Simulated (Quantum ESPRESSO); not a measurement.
Projected density-of-states run, with input and output: Ba

System: Ba (P-1, 1 atom in the cell).
Method: Kohn-Sham DFT of a periodic cell, PBEsol with D3(BJ) two-body, spin-orbit coupling, PseudoDojo 0.4 FR PBE standard, no spin polarisation (Quantum ESPRESSO 7.5).

The structure derives from an entry of the Crystallography Open Database.

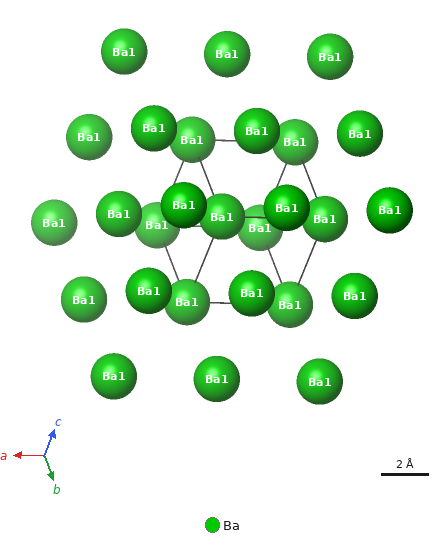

Figure 1. The input geometry (spheres-only view of the cell of the calculation, repeated 2 × 2 × 2, seen at an oblique angle; atoms are numbered from 1 in the order of the input).

## The input
```
&CONTROL
  calculation = 'scf'
  prefix = 'pwscf'
  outdir = './tmp'
  pseudo_dir = './pseudo'
  tprnfor = .true.
  tstress = .true.
  disk_io = 'low'
/
&SYSTEM
  ibrav = 0
  nat = 1
  ntyp = 1
  ecutwfc = 44
  nbnd = 20
  input_dft = 'pbesol'
  occupations = 'smearing'
  smearing = 'fd'
  degauss = 0.00734986
  noncolin = .true.
  lspinorb = .true.
  vdw_corr = 'grimme-d3'
  dftd3_version = 4
  dftd3_threebody = .false.
/
&ELECTRONS
  conv_thr = 2d-10
  electron_maxstep = 120
  mixing_beta = 0.5
/
ATOMIC_SPECIES
Ba   137.3270 Ba.upf
CELL_PARAMETERS angstrom
  -2.5779110000    2.5430140000    2.5456470000
   2.5170370000   -2.5045860000    2.4463450000
   2.5309620000    2.4576370000   -2.5072190000
ATOMIC_POSITIONS crystal
Ba     0.0000000000    0.0000000000    0.0000000000
K_POINTS automatic
6 6 6 0 0 0
```

## File nscf.in
```
&CONTROL
  calculation = 'nscf'
  prefix = 'pwscf'
  outdir = './tmp'
  pseudo_dir = './pseudo'
  disk_io = 'low'
/
&SYSTEM
  ibrav = 0
  nat = 1
  ntyp = 1
  ecutwfc = 44
  nbnd = 20
  input_dft = 'pbesol'
  occupations = 'tetrahedra_opt'
  noncolin = .true.
  lspinorb = .true.
  vdw_corr = 'grimme-d3'
  dftd3_version = 4
  dftd3_threebody = .false.
/
&ELECTRONS
  conv_thr = 1d-08
  electron_maxstep = 120
  mixing_beta = 0.5
/
ATOMIC_SPECIES
Ba   137.3270 Ba.upf
CELL_PARAMETERS angstrom
  -2.5779110000    2.5430140000    2.5456470000
   2.5170370000   -2.5045860000    2.4463450000
   2.5309620000    2.4576370000   -2.5072190000
ATOMIC_POSITIONS crystal
Ba     0.0000000000    0.0000000000    0.0000000000
K_POINTS automatic
9 9 9 0 0 0
```

## File projwfc.in
```
&PROJWFC
  prefix = 'pwscf'
  outdir = './tmp'
  filpdos = 'p'
  Emin = -9
  Emax = 16
  DeltaE = 0.05
/
```

Machine: 1 thread of INTEL XEON PLATINUM @ 2.10GHz (Emerald Rapids), 24 GiB of memory available, shared host.

Run as:
```bash
OMP_NUM_THREADS=1 pw.x -in pw.in > pw.out
OMP_NUM_THREADS=1 pw.x -in nscf.in > nscf.out
OMP_NUM_THREADS=1 projwfc.x -in projwfc.in > projwfc.out
```

## The program's output
```
This program is part of the open-source Quantum ESPRESSO suite
     for quantum simulation of materials; please cite
         "P. Giannozzi et al., J. Phys.:Condens. Matter 21 395502 (2009);
         "P. Giannozzi et al., J. Phys.:Condens. Matter 29 465901 (2017);
         "P. Giannozzi et al., J. Chem. Phys. 152 154105 (2020);
          URL
     in publications or presentations arising from this work. More details at

     IMPORTANT: XC functional enforced from input :
     Exchange-correlation= PBESOL
                           (   1   4  10   8   0   0   0)
     Any further DFT definition will be discarded
     Please, verify this is what you really want

     Message from routine setup:
     using ibrav=0 with symmetry is DISCOURAGED, use correct ibrav instead

     G-vector sticks info
     --------------------
     sticks:   dense  smooth     PW     G-vecs:    dense   smooth      PW
     Sum         895     895    309                16741    16741    3417

     Using Slab Decomposition

     bravais-lattice index     =            0
     lattice parameter (alat)  =       8.3647  a.u.
     unit-cell volume          =     425.0691 (a.u.)^3
     number of atoms/cell      =            1
     number of atomic types    =            1
     number of electrons       =        10.00
     number of Kohn-Sham states=           20
     kinetic-energy cutoff     =      44.0000  Ry
     charge density cutoff     =     176.0000  Ry
     scf convergence threshold =      2.0E-10
     mixing beta               =       0.5000
     number of iterations used =            8  plain     mixing
     Exchange-correlation= PBESOL
                           (   1   4  10   8   0   0   0)
     Non magnetic calculation with spin-orbit

     celldm(1)=   8.364651  celldm(2)=   0.000000  celldm(3)=   0.000000
     celldm(4)=   0.000000  celldm(5)=   0.000000  celldm(6)=   0.000000

     crystal axes: (cart. coord. in units of alat)
               a(1) = (  -0.582397   0.574513   0.575108 )
               a(2) = (   0.568644  -0.565831   0.552674 )
               a(3) = (   0.571790   0.555225  -0.566426 )

     reciprocal axes: (cart. coord. in units 2 pi/alat)
               b(1) = (  0.018785  0.878574  0.880163 )
               b(2) = (  0.887695  0.001437  0.897510 )
               b(3) = (  0.885216  0.893442  0.003917 )

     PseudoPot. # 1 for Ba read from file:
     Ba.upf
     Pseudo is Norm-conserving + core correction, Zval = 10.0
     Generated using ONCVPSP code by D. R. Hamann
     Using radial grid of 1958 points, 10 beta functions with:
                l(1) =   0
                l(2) =   0
                l(3) =   1
                l(4) =   1
                l(5) =   1
                l(6) =   1
                l(7) =   2
                l(8) =   2
                l(9) =   2
               l(10) =   2

     atomic species   valence    mass     pseudopotential
     Ba               10.00   137.32700     Ba( 1.00)

      2 Sym. Ops., with inversion, found

   Cartesian axes

     site n.     atom                  positions (alat units)
         1        Ba     tau(   1) = (   0.0000000   0.0000000   0.0000000  )

     --------------------------------------------
     DFT-D3 Dispersion Correction (no 3-body):
     --------------------------------------------
       Reference C6 values for interpolation:

         atom   Coordination number   C6
         Ba         0.000         11453.98
         Ba         0.980          8343.57
         Ba         1.847          1433.10

       Values used:

         atom   Coordination number  R0_AB[au]  C6      C8
         Ba         7.950            4.896   1433.10 443516.35

         Molecular C6 ( Ry / a.u.^6 ) =      1433.10

     number of k points=   112  Fermi-Dirac smearing, width (Ry)=  0.0073

     Number of k-points >= 100: set verbosity='high' to print them.

     Dense  grid:    16741 G-vectors     FFT dimensions: (  36,  36,  36)

     Initial potential from superposition of free atoms

     starting charge       9.9834, renormalised to      10.0000
     Starting wfcs are   10 randomized atomic wfcs +   10 random wfcs

     Self-consistent Calculation

     iteration #  1     ecut=    44.00 Ry     beta= 0.50
     Davidson diagonalization with overlap
     ethr =  1.00E-02,  avg # of iterations =  8.4

     Threshold (ethr) on eigenvalues was too large:
     Diagonalizing with lowered threshold

     Davidson diagonalization with overlap
     c_bands:  1 eigenvalues not converged
     ethr =  1.52E-05,  avg # of iterations =  7.4

     total energy              =     -56.10818734 Ry
     estimated scf accuracy    <       0.00149029 Ry

     iteration #  2     ecut=    44.00 Ry     beta= 0.50
     Davidson diagonalization with overlap
     ethr =  1.49E-05,  avg # of iterations =  1.1

     total energy              =     -56.10830706 Ry
     estimated scf accuracy    <       0.00024567 Ry

     iteration #  3     ecut=    44.00 Ry     beta= 0.50
     Davidson diagonalization with overlap
     ethr =  2.46E-06,  avg # of iterations =  3.1

     total energy              =     -56.10833278 Ry
     estimated scf accuracy    <       0.00001644 Ry

     iteration #  4     ecut=    44.00 Ry     beta= 0.50
     Davidson diagonalization with overlap
     ethr =  1.64E-07,  avg # of iterations =  2.0

     total energy              =     -56.10833462 Ry
     estimated scf accuracy    <       0.00000064 Ry

     iteration #  5     ecut=    44.00 Ry     beta= 0.50
     Davidson diagonalization with overlap
     ethr =  6.37E-09,  avg # of iterations =  2.0

     total energy              =     -56.10833473 Ry
     estimated scf accuracy    <       0.00000003 Ry

     iteration #  6     ecut=    44.00 Ry     beta= 0.50
     Davidson diagonalization with overlap
     ethr =  3.05E-10,  avg # of iterations =  2.5

     total energy              =     -56.10833474 Ry
     estimated scf accuracy    <          8.7E-10 Ry

     iteration #  7     ecut=    44.00 Ry     beta= 0.50
     Davidson diagonalization with overlap
     ethr =  8.72E-12,  avg # of iterations =  3.0

     End of self-consistent calculation

     Number of k-points >= 100: set verbosity='high' to print the bands.

     the Fermi energy is     5.8064 ev

!    total energy              =     -56.10833474 Ry
     estimated scf accuracy    <          5.7E-11 Ry
     smearing contrib. (-TS)   =      -0.00371240 Ry
     internal energy E=F+TS    =     -56.10462234 Ry

     The total energy is F=E-TS. E is the sum of the following terms:
     one-electron contribution =     -13.09001328 Ry
     hartree contribution      =       8.54092299 Ry
     xc contribution           =     -13.12550342 Ry
     ewald contribution        =     -38.41160172 Ry
     DFT-D3 Dispersion         =      -0.01842691 Ry

     convergence has been achieved in   7 iterations

     Forces acting on atoms (cartesian axes, Ry/au):

     atom    1 type  1   force =     0.00000000    0.00000000    0.00000000

     Total force =     0.000000     Total SCF correction =     0.000000

     Computing stress (Cartesian axis) and pressure

          total   stress  (Ry/bohr**3)                   (kbar)     P=      -12.62
  -0.00008764   0.00001181   0.00001561          -12.89        1.74        2.30
   0.00001181  -0.00008502  -0.00000913            1.74      -12.51       -1.34
   0.00001561  -0.00000913  -0.00008476            2.30       -1.34      -12.47

=------------------------------------------------------------------------------=
   JOB DONE.
=------------------------------------------------------------------------------=
```

## File nscf.out
```
This program is part of the open-source Quantum ESPRESSO suite
     for quantum simulation of materials; please cite
         "P. Giannozzi et al., J. Phys.:Condens. Matter 21 395502 (2009);
         "P. Giannozzi et al., J. Phys.:Condens. Matter 29 465901 (2017);
         "P. Giannozzi et al., J. Chem. Phys. 152 154105 (2020);
          URL
     in publications or presentations arising from this work. More details at

     IMPORTANT: XC functional enforced from input :
     Exchange-correlation= PBESOL
                           (   1   4  10   8   0   0   0)
     Any further DFT definition will be discarded
     Please, verify this is what you really want

     Atomic positions and unit cell read from directory:
     ./tmp/pwscf.save/

     Message from routine setup:
     using ibrav=0 with symmetry is DISCOURAGED, use correct ibrav instead
     [opt_tetra]  Optimized tetrahedron method is used.

     G-vector sticks info
     --------------------
     sticks:   dense  smooth     PW     G-vecs:    dense   smooth      PW
     Sum         895     895    299                16741    16741    3211

     Using Slab Decomposition

     bravais-lattice index     =            0
     lattice parameter (alat)  =       8.3647  a.u.
     unit-cell volume          =     425.0691 (a.u.)^3
     number of atoms/cell      =            1
     number of atomic types    =            1
     number of electrons       =        10.00
     number of Kohn-Sham states=           20
     kinetic-energy cutoff     =      44.0000  Ry
     charge density cutoff     =     176.0000  Ry
     Exchange-correlation= PBESOL
                           (   1   4  10   8   0   0   0)
     Non magnetic calculation with spin-orbit

     celldm(1)=   8.364651  celldm(2)=   0.000000  celldm(3)=   0.000000
     celldm(4)=   0.000000  celldm(5)=   0.000000  celldm(6)=   0.000000

     crystal axes: (cart. coord. in units of alat)
               a(1) = (  -0.582397   0.574513   0.575108 )
               a(2) = (   0.568644  -0.565831   0.552674 )
               a(3) = (   0.571790   0.555225  -0.566426 )

     reciprocal axes: (cart. coord. in units 2 pi/alat)
               b(1) = (  0.018785  0.878574  0.880163 )
               b(2) = (  0.887695  0.001437  0.897510 )
               b(3) = (  0.885216  0.893442  0.003917 )

     PseudoPot. # 1 for Ba read from file:
     Ba.upf
     Pseudo is Norm-conserving + core correction, Zval = 10.0
     Generated using ONCVPSP code by D. R. Hamann
     Using radial grid of 1958 points, 10 beta functions with:
                l(1) =   0
                l(2) =   0
                l(3) =   1
                l(4) =   1
                l(5) =   1
                l(6) =   1
                l(7) =   2
                l(8) =   2
                l(9) =   2
               l(10) =   2

     atomic species   valence    mass     pseudopotential
     Ba               10.00   137.32700     Ba( 1.00)

      2 Sym. Ops., with inversion, found

   Cartesian axes

     site n.     atom                  positions (alat units)
         1        Ba     tau(   1) = (   0.0000000   0.0000000   0.0000000  )

     --------------------------------------------
     DFT-D3 Dispersion Correction (no 3-body):
     --------------------------------------------
       Reference C6 values for interpolation:

         atom   Coordination number   C6
         Ba         0.000         11453.98
         Ba         0.980          8343.57
         Ba         1.847          1433.10

       Values used:

         atom   Coordination number  R0_AB[au]  C6      C8
         Ba         7.950            4.896   1433.10 443516.35

         Molecular C6 ( Ry / a.u.^6 ) =      1433.10

     number of k points=   365 (tetrahedron method)

     Number of k-points >= 100: set verbosity='high' to print them.

     Dense  grid:    16741 G-vectors     FFT dimensions: (  36,  36,  36)

     The potential is recalculated from file :
     ./tmp/pwscf.save/charge-density

     Starting wfcs are   10 randomized atomic wfcs +   10 random wfcs

     Band Structure Calculation
     Davidson diagonalization with overlap

     ethr =  1.00E-10,  avg # of iterations = 39.0

     End of band structure calculation

     Number of k-points >= 100: set verbosity='high' to print the bands.

     the Fermi energy is     5.7567 ev
     (compare with:     5.8064 eV, computed in scf)

=------------------------------------------------------------------------------=
   JOB DONE.
=------------------------------------------------------------------------------=
```

## File projwfc.out
```
This program is part of the open-source Quantum ESPRESSO suite
     for quantum simulation of materials; please cite
         "P. Giannozzi et al., J. Phys.:Condens. Matter 21 395502 (2009);
         "P. Giannozzi et al., J. Phys.:Condens. Matter 29 465901 (2017);
         "P. Giannozzi et al., J. Chem. Phys. 152 154105 (2020);
          URL
     in publications or presentations arising from this work. More details at

     ./tmp/pwscf.save/

     IMPORTANT: XC functional enforced from input :
     Exchange-correlation= PBESOL
                           (   1   4  10   8   0   0   0)
     Any further DFT definition will be discarded
     Please, verify this is what you really want

     G-vector sticks info
     --------------------
     sticks:   dense  smooth     PW     G-vecs:    dense   smooth      PW
     Sum         895     895    299                16741    16741    3211

     Using Slab Decomposition

     Optimized tetrahedron method (read from file)
     [opt_tetra]  Optimized tetrahedron method is used.

     Calling projwave ....

  Problem Sizes
  natomwfc =           10
  nbnd     =           20
  nkstot   =          365
  npwx     =         2109
  nkb      =           34

     Atomic states used for projection
     (read from pseudopotential files):

     state #   1: atom   1 (Ba ), wfc  1 (l=0 j=0.5 m_j=-0.5)
     state #   2: atom   1 (Ba ), wfc  1 (l=0 j=0.5 m_j= 0.5)
     state #   3: atom   1 (Ba ), wfc  2 (l=1 j=1.5 m_j=-1.5)
     state #   4: atom   1 (Ba ), wfc  2 (l=1 j=1.5 m_j=-0.5)
     state #   5: atom   1 (Ba ), wfc  2 (l=1 j=1.5 m_j= 0.5)
     state #   6: atom   1 (Ba ), wfc  2 (l=1 j=1.5 m_j= 1.5)
     state #   7: atom   1 (Ba ), wfc  3 (l=1 j=0.5 m_j=-0.5)
     state #   8: atom   1 (Ba ), wfc  3 (l=1 j=0.5 m_j= 0.5)
     state #   9: atom   1 (Ba ), wfc  4 (l=0 j=0.5 m_j=-0.5)
     state #  10: atom   1 (Ba ), wfc  4 (l=0 j=0.5 m_j= 0.5)

[... projections at each k point ...]
Lowdin Charges:

     Atom #   1: total charge =   9.4181, s =  3.4277,
     Atom #   1: total charge =   9.4181, p =  5.9904,
     Spilling Parameter:   0.0582

=------------------------------------------------------------------------------=
   JOB DONE.
=------------------------------------------------------------------------------=
```

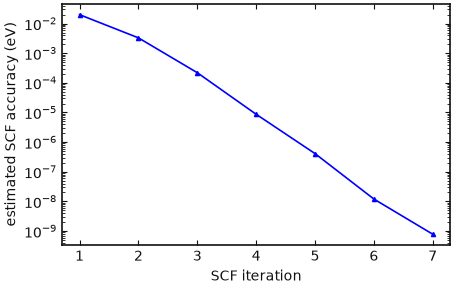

Figure 2. Convergence of the self-consistent field: estimated SCF accuracy against the iteration. The field takes 7 iterations in all.

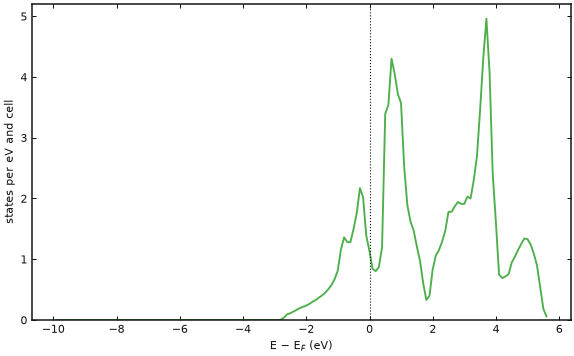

Figure 3. Density of states from the levels on the mesh of the run, whose fine structure reflects that mesh, with energies from the Fermi level of the run. At the top of the window the curve may fall because the computed bands end.

## Summary

| quantity | value |
| --- | --- |
| outcome | converged |
| space group (tolerance 0.01 Å) | P-1 (2) |
| electrons treated | 10 |
| free energy | −763.3928 eV |
| Fermi energy of the self-consistent step | 5.806 eV |
| gap on the k-point mesh | none (metallic) |
| pressure | −1.26 GPa |
| largest force (length of the vector) | under 0.001 eV/Å |
| wall time | 4.3 min |
| peak memory | 0.51 GiB |

## Remarks

Settings chosen away from the usual ones: width set to 0.1 (from 0.05). Further notes kept with the run: potentials made for another functional. Points of doubt noted for this run: coarse mesh; potentials made for another functional.
